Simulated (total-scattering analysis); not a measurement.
# Liquid Fe₅₂Co₄₈: neutron diffraction with two isotopes of Fe

The sample is liquid Fe₅₂Co₄₈ at 2210 K, 400 atoms in a periodic box. The method: classical molecular dynamics, 2NN MEAM potential (Wang, Kwon, Kim and Lee, npj Comput. Mater. 9, 60 (2023)). The density is 7.20 g/cm³. All curves are averages over 8.0 ps. How it was made: 400 atoms placed at random at 7.37 g/cm³, melted at 2440 K for 8 ps, cooled at 200 K/ps. Whether it lies above its melting point isn't tested. F(Q) was worked out twice from the same atoms, with all Fe as ⁵⁶Fe and as ⁵⁴Fe.

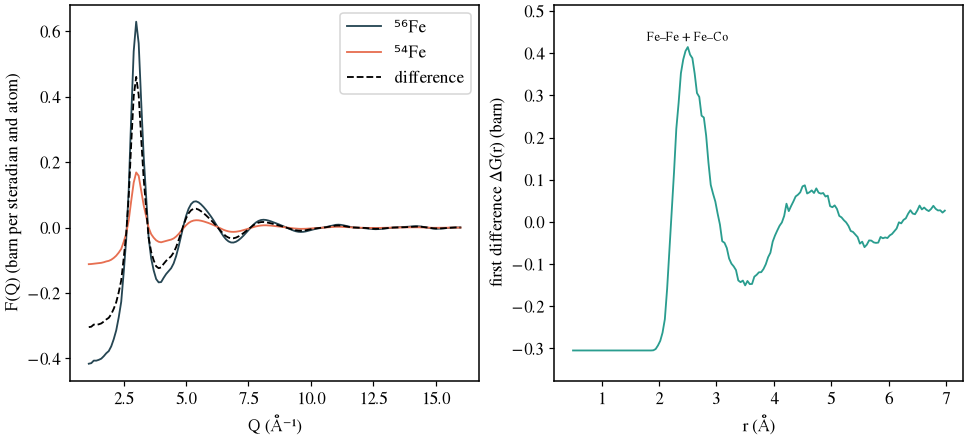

⁵⁶Fe scatters neutrons with a length of 10.10 fm, ⁵⁴Fe with 4.20 fm. All other atoms scatter as before, so in the difference of the two F(Q) every pair without Fe cancels. What is left weighs Fe–Fe with 76 % and Fe–Co with 24 %. The right panel shows the same difference by distance, taken straight from the pair functions: a peak at 2.49 Å for Fe–Fe and Fe–Co.

The run (LAMMPS, dynamics of 29927 steps in all, Fe21Co19, 400 atoms) took 3.1 min on 1 thread of Intel Xeon 6975P-C (Granite Rapids), shared host.
